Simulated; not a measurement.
# Electron bands of WS₂, by element

A single layer of WS₂ with a hexagonal cell, 3.1 Å from its lowest to its highest nuclei, a = 3.181 Å in the plane. An r²SCAN calculation with spin–orbit coupling by the program (a plane-wave cutoff of 500 eV and 12 × 12 × 1 k-points). The size of the dots shows how much of each state lies on each element, as shares of the weight projected on atoms.

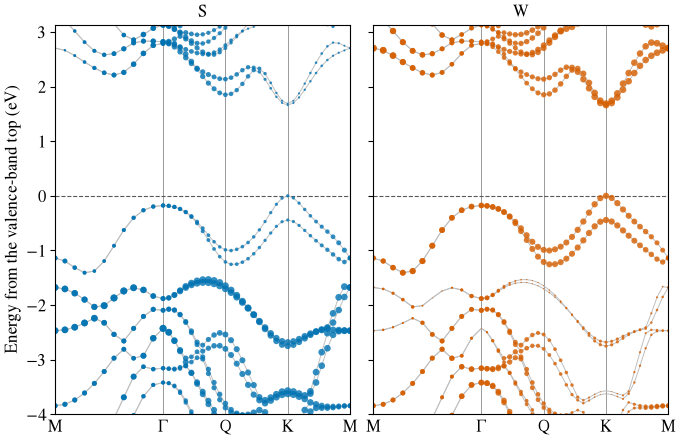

At the valence-band top, at K, 79 % of the weight lies on W and 21 % on S. At the conduction-band bottom, at K, 91 % of the weight lies on W and 9 % on S. Both band edges lie at K on this path. The smallest gap on the path, 1.66 eV, is a vertical one to within 0.01 eV.

The run (SCF, fields at the nuclei and bands, r2SCAN, spin-orbit, WS2, 3 atoms, k-mesh 12×12×1, cutoff 500 eV) took 94 s on 4 threads of Arm Neoverse N1, shared host.
